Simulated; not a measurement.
Single-point calculation, with input and output: ZnNH3O

ZnNH3O, computed with RKS PBE0-D4/def2-TZVPP.

The geometry comes from this level: PBE0-D4/def2-TZVP.

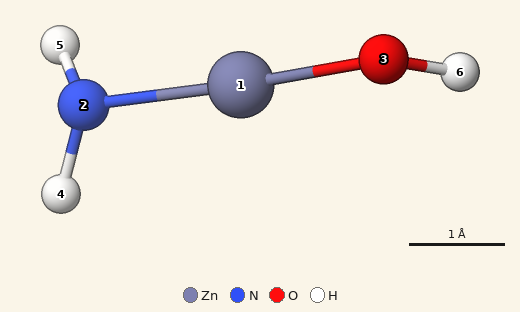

The structure (ball-and-stick view, seen at a tilt; atoms are numbered from 1 in the order of the input). Sticks mark near contacts. Bond lengths as drawn: H–N 1.01 Å, H–O 0.96 Å, N–Zn 1.81 Å and O–Zn 1.77 Å.

Input:
```yaml
crystal:
  periodic: [false, false, false]
  atoms:
    - {symbol: Zn, position_ang: [0.356619, -0.276656, 0.370908]}
    - {symbol: N, position_ang: [1.281598, 0.982343, -0.542860]}
    - {symbol: O, position_ang: [-0.745771, -1.433467, 1.135203]}
    - {symbol: H, position_ang: [2.011860, 0.640755, -1.152692]}
    - {symbol: H, position_ang: [1.668841, 1.735768, 0.008718]}
    - {symbol: H, position_ang: [-0.346444, -2.000444, 1.796618]}
basis:
  gaussian: {orbitals: def2-TZVPP}
hamiltonian: {xc: pbe0, dispersion: d4}
output: {orbitals: {seedname: orbitals}}
```

Hardware: 4 threads of Arm Neoverse V1, 23 GiB of memory available, shared host.

Command:
```bash
dft run in.yaml --threads 4 --pin off --events-out ev --progress --plain --max-ram 9574MiB
```

What the program printed:
```
Functional definition: PBE0
  name "PBE0"
  cite "Adamo & Barone, J. Chem. Phys. 110, 6158 (1999) doi:10.1063/1.478522"
  cite "Perdew, Burke & Ernzerhof, Phys. Rev. Lett. 77, 3865 (1996) doi:10.1103/PhysRevLett.77.3865"
  parent pbe
  parameter a = 0.25
  parameter kappa = 0.804
  parameter beta = 0.06672455060314922
  exchange = (1 - a)*pbe_x(kappa = kappa, mu = beta*pi^2/3) + a*exact_x
  correlation = pbe_c(beta = beta)
1067 factors; their error is unknown
mean field evaluation 1: about -51983.8527 eV, gradient 9.1e1 eV
mean field evaluation 2: about -51941.2537 eV, gradient 1.7e2 eV
mean field evaluation 4: about -51996.9703 eV, gradient 1.4e1 eV
mean field evaluation 8: about -51997.2965 eV, gradient 2.2e-1 eV
mean field evaluation 16: about -51997.3870 eV, gradient 3.6e-5 eV
mean field -51997.38704075 eV, -1910.8687286528 hartree, gradient 3.6e-5 eV, S^2 0.000000; 0 other end points of the search recorded, 0 dependent functions left out
reference -51997.38707272 eV, -1910.8687298278 hartree; 24, 24 occupied and 144, 144 virtual orbitals, 1067 factors
Total energy: -51997.44331084 eV, -1910.8707965405 hartree
```

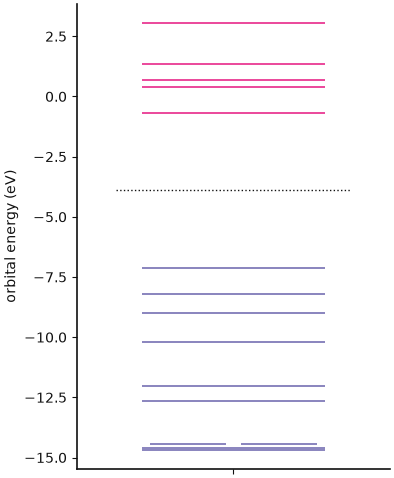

Orbital energies near the frontier; the dotted line parts filled from empty levels, and levels within 0.02 eV of each other stand side by side. Highest filled −7.11 eV, lowest empty −0.68 eV, 6.43 eV apart.

Summary:

- outcome: converged
- total energy: −51997.4433 eV
- mean-field energy: −51997.3871 eV
- dispersion energy: −0.0562 eV
- SCF solution under orbital rotations: stable
- HOMO: −7.11 eV
- LUMO: −0.68 eV
- wall time: 1.4 s (CPU time 4.8 s)
- peak memory: 0.42 GiB
